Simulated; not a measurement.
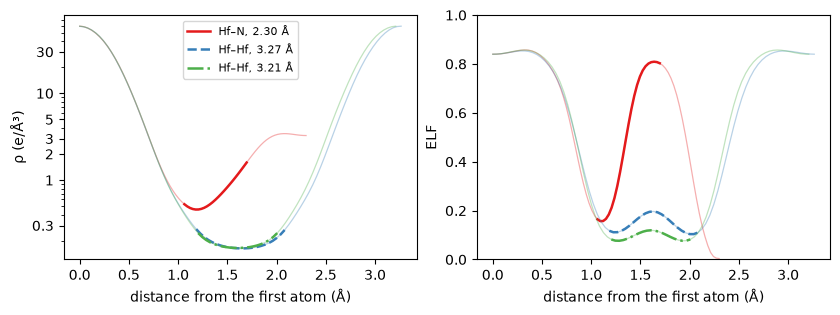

The picture shows: Hf$_{2}$N. Valence pseudo-density and ELF along straight lines between neighbouring atoms. Thin, pale parts lie inside the atomic spheres.

Space group P4₂/mnm; a point of a scan over the structure, not its minimum; a structure from a database of computed crystals, not necessarily the ambient phase; computed pressure about −18 GPa in this cell; PAW files of the earlier set (soft_1).

These are results of an electronic-structure code, DFT PBEsol, scalar-relativistic, plane waves, PAW, not measurements.

In a PAW calculation such maps are meaningful between the atoms, not at the nuclei.

```
Hf N
1.0
     5.54832    0.00000    0.00000
     0.00000    5.54832    0.00000
     0.00000    0.00000    3.29237
Hf N
4 2
Direct
  0.29546 0.29546 0.00000
  0.70454 0.70454 0.00000
  0.79546 0.20454 0.50000
  0.20454 0.79546 0.50000
  0.00000 0.00000 0.00000
  0.50000 0.50000 0.50000
```

Compare the contacts.

Hf–N (2.30 Å): ρ at the midpoint is about 0.46 e/Å³; the ELF peaks at about 0.80 in the valence shell of N, 0.7 Å from its nucleus, and is about 0.15 at the midpoint: no shared electron pair shows on this line.
Hf–Hf (3.27 Å): the density is about 0.16 e/Å³ at the midpoint; the ELF is about 0.20 at the midpoint (no localised pair shows between them).
Hf–Hf (3.21 Å): ρ at the midpoint is about 0.17 e/Å³; the ELF is about 0.10 at the midpoint (no shared electron pair shows on this line).

Timing: the PBEsol single point behind this (6 atoms in its input) took 24 s on 4 threads of Arm Neoverse V2, with a peak memory of 1 GiB. Launch command: `dft run input.yaml --threads 4 --pin off --max-ram 8192MiB --backend cpu --events-out ev --progress --plain --runs-dir out`. The host was shared with other jobs. The program was a development build.
